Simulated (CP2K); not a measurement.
# C3H6 (propene) at BLYP-D3(BJ)/DZVP-MOLOPT-SR-GTH (core potential)

What is the vertical singlet–triplet gap of C3H6 (propene) at BLYP-D3(BJ)/DZVP-MOLOPT-SR-GTH (core potential)? 

The calculation is run with CP2K 2026.2.

**Experimental background.**

From NIST CCCBDB, for the gas: dipole moment 0.36 D.

The results are compared with them further down.

### Step 1. The structure to begin with

C3H6 has 9 atoms, charge 0, and is taken as a singlet. As SMILES, `C=CC`. The shape is that of a PBE0-D4/def2-TZVP optimisation.

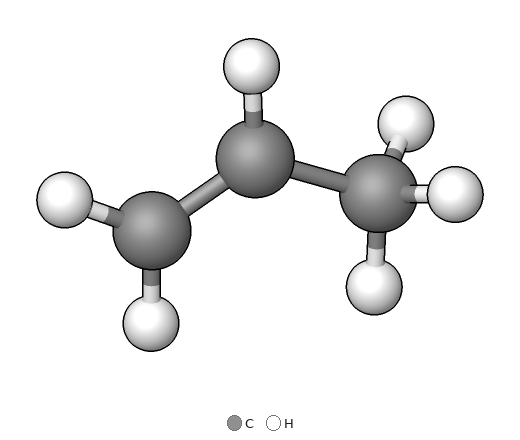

Viewed from a chosen angle; carbon grey, hydrogen white.

### Step 2. A single-point energy at BLYP-D3(BJ)/DZVP-MOLOPT-SR-GTH (core potential)

The input, molecule.inp:

```
&global
 project_name molecule
 run_type ENERGY
 print_level MEDIUM
&end
&force_eval
 method Quickstep
 &dft
  basis_set_file_name BASIS_MOLOPT
  potential_file_name GTH_POTENTIALS
  charge 0
  multiplicity 1
  &qs
   method GPW
   eps_default 1.0E-10
  &end
  &mgrid
   cutoff 400
   rel_cutoff 50
   ngrids 4
  &end
  &poisson
   periodic NONE
   poisson_solver MULTIPOLE
  &end
  &scf
   scf_guess ATOMIC
   eps_scf 1.0E-06
   max_scf 80
   added_mos 3
   &diagonalization
    algorithm STANDARD
   &end
   &mixing
    method BROYDEN_MIXING
    alpha 0.4
    nbuffer 4
   &end
  &end
  &xc
   &xc_functional BLYP
   &end
   &vdw_potential
    potential_type PAIR_POTENTIAL
    &pair_potential
     type DFTD3(BJ)
     parameter_file_name dftd3.dat
     reference_functional BLYP
     r_cutoff 15
    &end
   &end
  &end
  &print
   &moments
    periodic F
    reference COM
    max_moment 1
   &end
   &mo ON
    energies T
    occupation_numbers T
    ndigits 6
    &each
     qs_scf 0
    &end
    add_last NUMERIC
   &end
   &hirshfeld OFF
   &end
  &end
 &end
 &subsys
  &cell
   abc [angstrom] 10.4 9.6 9.8
   periodic NONE
  &end
  &coord
   UNIT bohr
   C     -2.1342567     1.0470972    -1.0964191
   C      0.2978208     0.5032341    -0.8454635
   C      1.4076570    -1.0272551     1.2404162
   H     -3.5239613     0.3830475     0.2596484
   H     -2.8260854     2.1728071    -2.6611123
   H      1.6194953     1.2122593    -2.2531205
   H      2.3840785    -2.6934266     0.4994546
   H      2.8164478     0.0631169     2.2918598
   H     -0.0413850    -1.6612582     2.5649253
  &end
  &topology
   &center_coordinates
   &end
  &end
  &kind C
   basis_set DZVP-MOLOPT-SR-GTH-q4
   potential GTH-BLYP-q4
  &end
  &kind H
   basis_set DZVP-MOLOPT-SR-GTH-q1
   potential GTH-BLYP-q1
  &end
 &end
&end
```

Launch:

```bash
$ OMP_NUM_THREADS=1 cp2k.psmp -i molecule.inp > molecule.out 2>&1
```

The log of the run:

```text
CP2K| version string:                                       CP2K version 2026.2
[...]
 GLOBAL| Method name                                                        CP2K
[...]
 GLOBAL| Run type                                                         ENERGY
[...]
 DFT| Spin restricted Kohn-Sham (RKS) calculation                            RKS
 DFT| Multiplicity                                                             1
[...]
 DFT| Charge                                                                   0
[...]
 FUNCTIONAL| BECKE88:
 FUNCTIONAL| LYP:
[...]
 QS| Method:                                                                 GPW
[...]
 QS| Density cutoff [a.u.]:                                                200.0
[...]
 QS| Relative density cutoff [a.u.]:                                        25.0
[...]
                             - Atoms:                                          9
[...]
                             - Spherical basis functions:                     69
[...]
 Number of electrons:                                                         18
[...]
     1 NoMix/Diag. 0.40E+00    0.8     0.89944629       -19.5124129698 -1.95E+01
[...]
    16 Broy./Diag. 0.40E+00    1.0     0.00000083       -20.5494758787  1.27E-06
  *** SCF run converged in    16 steps ***
[...]
  Overlap energy of the core charge distribution:               0.00000290372236
  Self energy of the core charge distribution:                -48.51581092642840
  Core Hamiltonian energy:                                     15.66725247217269
  Hartree energy:                                              19.61794461935948
  Exchange-correlation energy:                                 -7.30888800927225
  Dispersion energy:                                           -0.00997693825542
  Total energy:                                               -20.54947587870155
[...]
                     Mulliken Population Analysis
 #  Atom  Element  Kind  Atomic population                           Net charge
       1     C        1          4.112332                             -0.112332
       2     C        1          3.970618                              0.029382
       3     C        1          4.254723                             -0.254723
       4     H        2          0.964681                              0.035319
       5     H        2          0.959883                              0.040117
       6     H        2          0.955203                              0.044797
       7     H        2          0.925500                              0.074500
       8     H        2          0.925610                              0.074390
       9     H        2          0.931450                              0.068550
 # Total charge                             18.000000                 -0.000000
[...]
  Dipole moment [Debye]
    X=  0.3266501E+00 Y= -0.1549355E+00 Z=  0.1568965E+00  Total=      0.3941089
 ENERGY| Total FORCE_EVAL ( QS ) energy [hartree]            -20.549475878701550
[...]
```

Wall time 17 s (1 thread of Arm Neoverse V1, shared host); peak memory 1.1 GiB.

### Step 3. The triplet, same level

The input, mol.inp:

```
&FORCE_EVAL
    METHOD Quickstep
    &DFT
        BASIS_SET_FILE_NAME BASIS_MOLOPT
        POTENTIAL_FILE_NAME GTH_POTENTIALS
        CHARGE 0
        MULTIPLICITY 3
        UKS T
        &QS
            METHOD GPW
            EPS_DEFAULT 1.0E-10
        &END QS
        &MGRID
            CUTOFF 400
            REL_CUTOFF 50
            NGRIDS 4
        &END MGRID
        &POISSON
            PERIODIC NONE
            POISSON_SOLVER MULTIPOLE
        &END POISSON
        &SCF
            SCF_GUESS ATOMIC
            EPS_SCF 1.0E-06
            MAX_SCF 50
            &OT ON
                MINIMIZER DIIS
                PRECONDITIONER FULL_ALL
            &END OT
            &OUTER_SCF
                EPS_SCF 1.0E-06
                MAX_SCF 8
            &END OUTER_SCF
        &END SCF
        # functional
        &XC
            &XC_FUNCTIONAL BLYP
            &END XC_FUNCTIONAL
            &VDW_POTENTIAL
                POTENTIAL_TYPE PAIR_POTENTIAL
                &PAIR_POTENTIAL
                    TYPE DFTD3(BJ)
                    PARAMETER_FILE_NAME dftd3.dat
                    REFERENCE_FUNCTIONAL BLYP
                    R_CUTOFF 15
                &END PAIR_POTENTIAL
            &END VDW_POTENTIAL
        &END XC
        &PRINT
            &MOMENTS
                PERIODIC F
                REFERENCE COM
                MAX_MOMENT 1
            &END MOMENTS
            &MO_CUBES
                NLUMO 3
                NHOMO -1
                WRITE_CUBE F
            &END MO_CUBES
            &HIRSHFELD OFF
            &END HIRSHFELD
        &END PRINT
    &END DFT
    &SUBSYS
        &CELL
            ABC [angstrom] 10.4 9.6 9.8
            PERIODIC NONE
        &END CELL
        &COORD
            UNIT bohr
            C     -2.1342567     1.0470972    -1.0964191
            C      0.2978208     0.5032341    -0.8454635
            C      1.4076570    -1.0272551     1.2404162
            H     -3.5239613     0.3830475     0.2596484
            H     -2.8260854     2.1728071    -2.6611123
            H      1.6194953     1.2122593    -2.2531205
            H      2.3840785    -2.6934266     0.4994546
            H      2.8164478     0.0631169     2.2918598
            H     -0.0413850    -1.6612582     2.5649253
        &END COORD
        &TOPOLOGY
            &CENTER_COORDINATES
            &END CENTER_COORDINATES
        &END TOPOLOGY
        &KIND C
            BASIS_SET DZVP-MOLOPT-SR-GTH-q4
            POTENTIAL GTH-BLYP-q4
        &END KIND
        &KIND H
            BASIS_SET DZVP-MOLOPT-SR-GTH-q1
            POTENTIAL GTH-BLYP-q1
        &END KIND
    &END SUBSYS
&END FORCE_EVAL

&GLOBAL
    PROJECT mol
    RUN_TYPE ENERGY
    PRINT_LEVEL MEDIUM
&END GLOBAL
```

Launch:

```bash
$ OMP_NUM_THREADS=1 cp2k.psmp -i mol.inp > mol.out 2>&1
```

The log of the run:

```text
CP2K| version string:                                       CP2K version 2026.2
[...]
 GLOBAL| Method name                                                        CP2K
[...]
 GLOBAL| Run type                                                         ENERGY
[...]
 DFT| Spin unrestricted (spin-polarized) Kohn-Sham calculation               UKS
 DFT| Multiplicity                                                             3
[...]
 DFT| Charge                                                                   0
[...]
 FUNCTIONAL| BECKE88:
 FUNCTIONAL| LYP:
[...]
 QS| Method:                                                                 GPW
[...]
 QS| Density cutoff [a.u.]:                                                200.0
[...]
 QS| Relative density cutoff [a.u.]:                                        25.0
[...]
                             - Atoms:                                          9
[...]
                             - Spherical basis functions:                     69
[...]
 Number of electrons:                                                         10
[...]
     1 OT DIIS     0.15E+00    1.6     0.09184304       -18.9039431369 -1.89E+01
[...]
    22 OT DIIS     0.15E+00    1.8     0.00000081       -20.3864742211 -3.84E-10
  *** SCF run converged in    22 steps ***
[...]
  Overlap energy of the core charge distribution:               0.00000290372236
  Self energy of the core charge distribution:                -48.51581092642840
  Core Hamiltonian energy:                                     16.00591929857947
  Hartree energy:                                              19.51170080693141
  Exchange-correlation energy:                                 -7.37830936567236
  Dispersion energy:                                           -0.00997693825542
  Total energy:                                               -20.38647422112295
[...]
                     Mulliken Population Analysis
 #  Atom  Element  Kind  Atomic population (alpha,beta) Net charge  Spin moment
       1     C        1         2.552473     1.554778    -0.107252     0.997695
       2     C        1         2.454884     1.522724     0.022392     0.932160
       3     C        1         2.119124     2.137098    -0.256221    -0.017974
       4     H        2         0.481303     0.481171     0.037526     0.000131
       5     H        2         0.476866     0.478282     0.044852    -0.001416
       6     H        2         0.472641     0.480369     0.046989    -0.007728
       7     H        2         0.487993     0.438890     0.073117     0.049104
       8     H        2         0.488041     0.438962     0.072997     0.049080
       9     H        2         0.466675     0.467725     0.065600    -0.001051
 # Total charge and spin       10.000000     8.000000    -0.000000     2.000000
[...]
  Dipole moment [Debye]
    X=  0.2648274E+00 Y= -0.1251732E+00 Z=  0.1245646E+00  Total=      0.3183053
[...]
 HOMO - LUMO gap [eV] :    3.254244
 ENERGY| Total FORCE_EVAL ( QS ) energy [hartree]            -20.386474221122949
[...]
```

Run time: 42 s. Hardware: 1 thread of Arm Neoverse V1, shared host; peak memory 0.99 GiB.

### Step 4. Results

Level: BLYP-D3(BJ)/DZVP-MOLOPT-SR-GTH (core potential).

| quantity | value |
| --- | --- |
| singlet: total energy | -20.54948 Eh |
| singlet: dipole moment | 0.39 D |
| singlet: HOMO energy | -5.87 eV |
| singlet: LUMO energy | -0.12 eV |
| singlet: HOMO–LUMO gap | 5.75 eV |
| singlet: dispersion energy | -26.19 kJ/mol |
| triplet: total energy | -20.38647 Eh |
| triplet: dipole moment | 0.32 D |
| triplet: HOMO energy (highest over α and β) | -1.41 eV |
| triplet: dispersion energy | -26.19 kJ/mol |
| triplet: ⟨S²⟩ | 2.006 |
| vertical energy of the triplet above the singlet | 4.436 eV |

**Reading.** At this shape the triplet lies 4.44 eV (428 kJ/mol) above the singlet. At BLYP-D3(BJ)/DZVP-MOLOPT-SR-GTH: The measured dipole moment is 0.36 D (NIST CCCBDB); the computed value is 0.03 D (9 %) too high.
